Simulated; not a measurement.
# F on a Ta(100) slab cut from the Fm-3m phase: an adsorbate moved over the surface

Aim: map the energy of F on a Ta(100) slab cut from the Fm-3m phase (12 atoms of substrate and one adsorbate in a 2 × 2 cell) over two coordinates, and find its wells, ridges and stiffness.

Program: an electronic-structure code. Level of theory: DFT PBE, scalar-relativistic, plane waves, PAW. These are calculated values, not measurements.

7 further runs of the same task are left out: 1 that didn't finish, 6 set aside as unsound or not needed.

**1. The system as given**

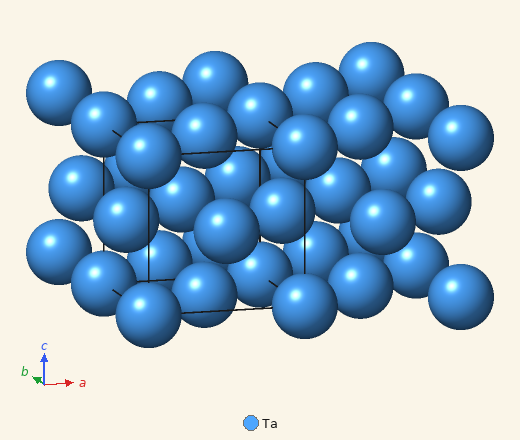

The starting structure, seen slightly off an axis (tantalum blue). 2×2×1 cells are drawn. Atoms on the faces are drawn again on the opposite ones. The cell drawn here is the conventional one.

Structure file:

```
CELL_PARAMETERS angstrom
0.00000 2.11155 2.11155
2.11155 0.00000 2.11155
2.11155 2.11155 0.00000
ATOMIC_POSITIONS crystal
Ta 0.00000 0.00000 0.00000
```

This cell was relaxed beforehand with the same method: volume 18.83 Å³/atom, gap on the mesh none (metal).

**2. Setting up the map**

Atoms count from 1 in the order of the input.

F is moved over the surface cell; relaxed at each place: the height of the adsorbate's atoms; substrate rigid; the origin of the map has the adsorbate above Ta9.

The axes are (1) position of F13 along the first surface vector, from above Ta9: 6 values from 0.000 to 0.833, periodic; (2) position of F13 along the second surface vector, from above Ta9: 6 values from 0.000 to 0.833, periodic.

Relaxed at each point: the height of the adsorbate's atoms; substrate rigid. Points are written as (first, second).

The two vectors of the plane (Å): (2.986, 0.000, 0.000); (0.000, 2.986, 0.000).

Of the runs on the grid, 8 are shown in the steps below; the others differ only in the two coordinates.

**3. The run at (0/6, 0/6) of the map's two axes**

File input.yaml:

```yaml
crystal:
  lattice:
    - [5.9723607034, 0.0, 0.0]
    - [0.0, 5.9723607034, 0.0]
    - [0.0, 0.0, 19.6753827645]
  atoms:
    - { symbol: Ta, position: [0.25, 0.25, 0.2032997298] }
    - { symbol: Ta, position: [0.25, 0.75, 0.2032997298] }
    - { symbol: Ta, position: [0.75, 0.25, 0.2032997298] }
    - { symbol: Ta, position: [0.75, 0.75, 0.2032997298] }
    - { symbol: Ta, position: [0.0, 0.0, 0.3094166862] }
    - { symbol: Ta, position: [0.0, 0.5, 0.3094166862] }
    - { symbol: Ta, position: [0.5, 0.0, 0.3094166862] }
    - { symbol: Ta, position: [0.5, 0.5, 0.3094166862] }
    - { symbol: Ta, position: [0.25, 0.25, 0.4155132768] }
    - { symbol: Ta, position: [0.25, 0.75, 0.4155132768] }
    - { symbol: Ta, position: [0.75, 0.25, 0.4155132768] }
    - { symbol: Ta, position: [0.75, 0.75, 0.4155132768] }
    - { symbol: F, position: [0.25, 0.25, 0.5313941228] }
basis:
  ecutwfc: 420
kpoints:
  mp_grid: { grid: [5, 5, 1] }
hamiltonian:
  xc: pbe
  pseudopotentials: { kind: paw, paw: { folder: soft_1 } }
scf:
  occupations: { method: gaussian, width: 0.1 }
output:
  forces: true
  eigenvalues: true
relax:
  adjacent_minimum: "off"
  f_tol: 0.025
  max_steps: 16
  constraints:
    - { sites: [0, 1, 2, 3, 4, 5, 6, 7, 8, 9, 10, 11] }
    - { sites: [12], fix: xy }
efield:
  axis: 3
  dipole_correction: true
  ramp_width: 0.04
```

Started as:

```
dft run input.yaml --threads 4 --pin off --max-ram 12288MiB --backend cpu --events-out ev --progress --plain --runs-dir out
```

Standard output:

```text
Warning: RAYON_NUM_THREADS=4 ignored (pool sized by the plan → 4); use --threads N
Engine: dft, aarch64-unknown-linux-gnu
Pseudopotentials: kind: paw
Pseudopotential: Ta, paw, valence charge 13, recommended cutoff 420 eV (normal), <dir>
Pseudopotential: F, paw, valence charge 7, recommended cutoff 420 eV (normal), <dir>
Functional definition: PBE
  parameter kappa = 0.804
  parameter beta = 0.06672455060314922
  exchange = pbe_x(kappa = kappa, mu = beta*pi^2/3)
  correlation = pbe_c(beta = beta)
Crystal: 13 atoms, lattice volume = 701.803 Å³
Basis set: ecut = 420 eV, 13665 PW (Γ), exchange–correlation on 80×80×270 points (8 copies of the dense FFT grid, shifted against one another)
Bands: 98, of which v1, the nominal top of the filled ones, is band 82 counted from 1 (81 counted from 0)
Symmetry: 8 space group operations
Space group: P4mm (ITA 99), of the structure as read, at distance tolerance 8.9e-5 Å
k-points: 6 of 25
Non-local potential: Ta, projectors of the file, l = 0: 3, l = 1: 2, l = 2: 2, l = 3: 1
Non-local potential: F, projectors of the file, l = 0: 2, l = 1: 2, l = 2: 1
PAW form: soft (Blöchl's): semilocal exchange-correlation on the pseudo side does not see the compensation charge
PAW one-centre angular grid: Ta, 590 points (default); XC on 64 Gauss nodes
PAW one-centre angular grid: F, 110 points (default); XC on 64 Gauss nodes
Initial density: superposition of atomic densities (neutral atoms: chi_scale 0, normalization atom)
Initial wavefunctions: pseudopotential atomic-orbital guess
Functional: x = pbe(κ = 0.804, μ = 0.2195149727645171), c = pbe(β = 0.06672455060314922)
SCF iter   1: F=—  HF=-120003.928660 eV  |F-HF|=—  |Δ(HF+E_count)|=         —  Δρ=4.57e-2  dr2=9.24e1  ethr=3.10e-3  p=-0.000 e·Å  D=-1.09e-6 V/Å  ΔV_dip=0.00 eV  dr2_dipole=1.08e0  V_vac-E_F(+/−)=6.53/6.53 eV  ⟨swp⟩=10.3  Hψ=2913  notcnv=0
efield: sawtooth ramp at fractional position 0.8473 (placed from the atoms, in the widest stretch of the axis that holds none; the zero of the levels goes with the place), width 0.0400; the density the first Hamiltonian is built on has a dipole p = -0.000 e·Å; the dipole correction subtracts the counter field D = -1.09e-6 V/Å, which shifts the + side's vacuum level by +0.00 eV against the − side's; the planar-averaged density in the ramp window peaks in size at 3.0e-6 e/Å³
preconditioner: auto → LDOS  [metal: Δε(μ)=0.025 eV  Ē_g=4.005 eV  σ=0.100 eV  W_gap=0.14  n_scr=104 (ndim 8)  ℏωp=11.3 eV  f_vac=0.547  D(μ)=24.41/eV (n_scr^D=202)  β→1.0]
SCF iter   2: F=—  HF=-119995.042549 eV  |F-HF|=—  |Δ(HF+E_count)|=    8.89e0  Δρ=4.26e-2  dr2=1.33e1  ethr=3.10e-3  p=-0.309 e·Å  D=-7.97e-2 V/Å  ΔV_dip=1.57 eV  dr2_dipole=1.40e0  V_vac-E_F(+/−)=5.55/3.98 eV  ⟨swp⟩=4.2  Hψ=1539  notcnv=0  defer=33
SCF iter   3: F=—  HF=-119994.031014 eV  |F-HF|=—  |Δ(HF+E_count)|=    1.01e0  Δρ=8.43e-3  dr2=1.13e0  ethr=3.10e-3  p=-0.275 e·Å  D=-7.08e-2 V/Å  ΔV_dip=1.39 eV  dr2_dipole=1.18e-1  V_vac-E_F(+/−)=6.09/4.70 eV  ⟨swp⟩=3.0  Hψ=1378  notcnv=0  defer=30
SCF iter   4: F=—  HF=-119993.942017 eV  |F-HF|=—  |Δ(HF+E_count)|=   8.90e-2  Δρ=2.24e-3  dr2=9.37e-2  ethr=6.96e-4  p=-0.266 e·Å  D=-6.86e-2 V/Å  ΔV_dip=1.35 eV  dr2_dipole=3.39e-2  V_vac-E_F(+/−)=5.90/4.55 eV  ⟨swp⟩=2.0  Hψ=890  notcnv=0  defer=30
SCF iter   5: F=—  HF=-119993.959260 eV  |F-HF|=—  |Δ(HF+E_count)|=   1.72e-2  Δρ=7.53e-4  dr2=9.50e-3  ethr=5.75e-5  p=-0.254 e·Å  D=-6.55e-2 V/Å  ΔV_dip=1.29 eV  dr2_dipole=3.01e-3  V_vac-E_F(+/−)=5.81/4.52 eV  ⟨swp⟩=2.3  Hψ=832  notcnv=0  defer=30
SCF iter   6: F=—  HF=-119993.959292 eV  |F-HF|=—  |Δ(HF+E_count)|=   3.25e-5  Δρ=2.52e-4  dr2=8.19e-4  ethr=5.83e-6  p=-0.247 e·Å  D=-6.36e-2 V/Å  ΔV_dip=1.25 eV  dr2_dipole=1.05e-4  V_vac-E_F(+/−)=5.77/4.52 eV  ⟨swp⟩=2.3  Hψ=842  notcnv=0  defer=30
SCF iter   7: F=—  HF=-119993.959424 eV  |F-HF|=—  |Δ(HF+E_count)|=   1.32e-4  Δρ=8.01e-5  dr2=1.36e-4  ethr=5.02e-7  p=-0.245 e·Å  D=-6.31e-2 V/Å  ΔV_dip=1.24 eV  dr2_dipole=3.27e-6  V_vac-E_F(+/−)=5.76/4.52 eV  ⟨swp⟩=3.0  Hψ=1049  notcnv=0  defer=30
SCF iter   8: F=—  HF=-119993.959449 eV  |F-HF|=—  |Δ(HF+E_count)|=   2.46e-5  Δρ=2.78e-5  dr2=2.03e-5  ethr=8.37e-8  p=-0.243 e·Å  D=-6.27e-2 V/Å  ΔV_dip=1.23 eV  dr2_dipole=2.77e-6  V_vac-E_F(+/−)=5.75/4.52 eV  ⟨swp⟩=2.5  Hψ=899  notcnv=0  defer=30
SCF iter   9: F=-119993.959453 eV  HF=-119993.959454 eV  |F-HF|=1.20e-6  |Δ(HF+E_count)|=   5.36e-6  Δρ=9.97e-6  dr2=2.79e-6  ethr=9.59e-9  p=-0.243 e·Å  D=-6.26e-2 V/Å  ΔV_dip=1.23 eV  dr2_dipole=9.81e-8  V_vac-E_F(+/−)=5.75/4.52 eV  ⟨swp⟩=19.2  Hψ=3034  notcnv=0
SCF 1 converged in 9 iterations: F = -119993.959453 eV  dr2 = 2.79e-6
relax step   1: F+E_penalty+E_count = -119993.95945272 eV  Δ(F+E_penalty+E_count) = +0.000e0 eV  max|allowed force component| = 3.108e0 eV/Å  Δτ_max = 0.0000 Å  (9 SCF iters, dr2 threshold 1.56e-5 eV, accepted)
[... 12 lines left out ...]
relax step   2: F+E_penalty+E_count = -119994.50200213 eV  Δ(F+E_penalty+E_count) = -5.425e-1 eV  max|allowed force component| = 2.254e0 eV/Å  Δτ_max = 0.1950 Å  (6 SCF iters, dr2 threshold 1.00e-4 eV, accepted)
[... 9 lines left out ...]
relax step   3: F+E_penalty+E_count = -119994.70731195 eV  Δ(F+E_penalty+E_count) = -2.053e-1 eV  max|allowed force component| = 6.631e-1 eV/Å  Δτ_max = 0.1950 Å  (6 SCF iters, dr2 threshold 1.00e-4 eV, accepted)
[... 8 lines left out ...]
relax step   4: F+E_penalty+E_count = -119994.71653879 eV  Δ(F+E_penalty+E_count) = -9.227e-3 eV  max|allowed force component| = 1.210e-1 eV/Å  Δτ_max = 0.0356 Å  (5 SCF iters, dr2 threshold 3.80e-5 eV, accepted)
[... 7 lines left out ...]
relax step   5: F+E_penalty+E_count = -119994.71691673 eV  Δ(F+E_penalty+E_count) = -3.779e-4 eV  max|allowed force component| = 3.362e-3 eV/Å  Δτ_max = 0.0058 Å  (4 SCF iters, dr2 threshold 9.15e-7 eV, accepted)
[... 7 lines left out ...]
relax step   6: F+E_penalty+E_count = -119994.71691716 eV  Δ(F+E_penalty+E_count) = -4.278e-7 eV  max|allowed force component| = 3.254e-3 eV/Å  Δτ_max = 0.0000 Å  (3 SCF iters, accepted)
SCF converged after 3 iterations
Free energy (F): -119994.716917 eV
Harris-Foulkes:  -119994.716917 eV  (|F-HF|=3.78e-8)
Internal energy: -119994.628338 eV  (E = F + TS)
E sigma→0 (E₀):  -119994.672628 eV
Entropy (-TS):   -0.088579 eV (-6.814 meV/atom)
Fermi energy:    3.014640 eV
Dipole field:    D = -0.016024 V/Å  (p = -0.062148 e·Å, saw-weighted, corrected)
Work function:   Φ+ = 4.8328 eV   Φ− = 4.5175 eV
Levels:          The Fermi level and band energies are counted from a zero that moves with the ramp; work functions are not
--- Per-component energies (eV) ---
  E_band       = -3847.326771
  E_kinetic    = 4872.164266
  E_local      = -106336.146845  (includes V_loc(G=0)·N_el)
  E_nonlocal   = -46.150908
  E_hartree    = 50919.679253
  E_xc         = -3906.535082
  E_vxc        = -2868.289045  (∫ρ·V_xc dr)
  E_paw        = -99857.335946  (= ΣΔE_a)
  E_vpaw       = -1305.744592  (= ΣTr[D̂ρ^β])
  E_aug_tail   = 0.001782  (compensation charges beyond the density's cutoff)
  E_efield     = 0.000498  (sawtooth field / dipole correction)
  E_vefield    = -2.526909  (∫n·V_field dr)
  E_ewald      = 34359.694644
  E_smearing   = -0.088579  (= −TS)
  E_closure    = 0.000000  (closes the sum)
  Σ components = -119994.716917   (vs F -119994.716917, Δ=0.00e0)
--- Forces (eV/Å), atoms counted from 1 ---
  atom   1  Ta    -0.00000000     0.00000000     0.45096920
  atom   2  Ta     0.00000000     0.00000000     0.00978059
  atom   3  Ta     0.00000000     0.00000000     0.00978059
  atom   4  Ta     0.00000000     0.00000000    -0.04110901
  atom   5  Ta    -0.22075068    -0.22075068    -0.10347550
  atom   6  Ta    -0.22075068     0.22075068    -0.10347550
  atom   7  Ta     0.22075068    -0.22075068    -0.10347550
  atom   8  Ta     0.22075068     0.22075068    -0.10347550
  atom   9  Ta     0.00000000     0.00000000     1.30132910
  atom  10  Ta     0.00000000     0.00000000    -0.55324113
  atom  11  Ta     0.00000000     0.00000000    -0.55324113
  atom  12  Ta     0.00000000     0.00000000    -0.20684863
  atom  13  F      0.00000000     0.00000000    -0.00325369
  max |Σ_I F_I| component: 2.64e-4 eV/Å
--- Band table (eV; the first three rows and the last of 6) ---
  k-point 0: bands = ["-65.3032", "-65.1427", "-65.1002", "-65.0959", "-65.0931", "-65.0856", "-65.0530", "-64.9724", "-64.8850", "-64.8645", "-64.8645", "-64.8357", "-32.1858", "-31.9865", "-31.9865", "-31.9528", "-31.9123", "-31.9085", "-31.9085", "-31.8155", "-31.8155", "-31.7883", "-31.7353", "-31.7353", "-31.6735", "-31.6275", "-31.5743", "-31.5290", "-31.4517", "-31.4517", "-31.3879", "-31.3879", "-31.3459", "-31.3403", "-31.3124", "-31.3124", "-31.2449", "-31.2292", "-31.2292", "-31.1991", "-31.1991", "-31.1567", "-31.1567", "-31.1423", "-31.0846", "-31.0827", "-31.0474", "-31.0474", "-20.9441", "-4.5330", "-3.2991", "-2.6551", "-2.6551", "-2.3805", "-1.4513", "-1.3780", "-1.3780", "-1.0979", "-1.0736", "-0.9694", "-0.8085", "-0.2624", "-0.1223", "-0.0545", "0.0952", "0.0952", "0.2302", "0.9724", "1.7230", "1.7230", "2.0744", "2.0847", "2.0847", "2.1504", "2.3049", "2.3049", "2.4573", "2.6014", "2.7227", "2.7472", "3.0330", "3.0330", "3.1596", "3.3807", "3.3807", "3.4833", "3.4995", "3.6658", "3.6658", "3.7811", "3.7811", "4.5979", "4.6110", "4.7320", "4.7720", "5.0473", "5.1798", "5.2665"]
[... 3 lines left out ...]
--- Relaxed structure (6 steps of the walk, 6 accepted, 0 SCFs on fresh bases) ---
  F+E_penalty+E_count = -119994.71691716 eV   max|allowed force component| = 3.254e-3 eV/Å
  atoms:
    - { symbol: Ta, position: [0.25, 0.25, 0.2032997298] }
    - { symbol: Ta, position: [0.25, 0.75, 0.2032997298] }
    - { symbol: Ta, position: [0.75, 0.25, 0.2032997298] }
    - { symbol: Ta, position: [0.75, 0.75, 0.2032997298] }
    - { symbol: Ta, position: [0.0, 0.0, 0.3094166862] }
    - { symbol: Ta, position: [0.0, 0.5, 0.3094166862] }
    - { symbol: Ta, position: [0.5, 0.0, 0.3094166862] }
    - { symbol: Ta, position: [0.5, 0.5, 0.3094166862] }
    - { symbol: Ta, position: [0.25, 0.25, 0.41551327679999994] }
    - { symbol: Ta, position: [0.25, 0.75, 0.41551327679999994] }
    - { symbol: Ta, position: [0.75, 0.25, 0.41551327679999994] }
    - { symbol: Ta, position: [0.75, 0.75, 0.41551327679999994] }
    - { symbol: F, position: [0.25, 0.25, 0.5130857405204745] }
```

It took 71 s on 4 threads of Arm Neoverse V1, shared host; peak memory 1.6 GiB.

Step by step:

| step | energy from step 1 (eV/cell) | largest force component (eV/Å) |
| --- | --- | --- |
| 1 | 0.0000 | 3.1084 |
| 2 | -0.5425 | 2.2540 |
| 3 | -0.7479 | 0.6631 |
| 4 | -0.7571 | 0.1210 |
| 5 | -0.7575 | 0.0034 |
| 6 | -0.7575 | 0.0033 |

Step 1 is the start.

A dipole layer in the vacuum cancels the field that periodic copies would set up if the slab's two faces differ.

Atoms 1, 2, 3, 4, 5, 6, 7, 8, 9, 10, 11, 12 (counted from 1; the input counts from 0) are held at their places.

Read from this run: work function 4.83 eV (top face), 4.52 eV (bottom face); dipole along +c -0.062 e·Å per cell.

(Continued in part 2 of 4.)
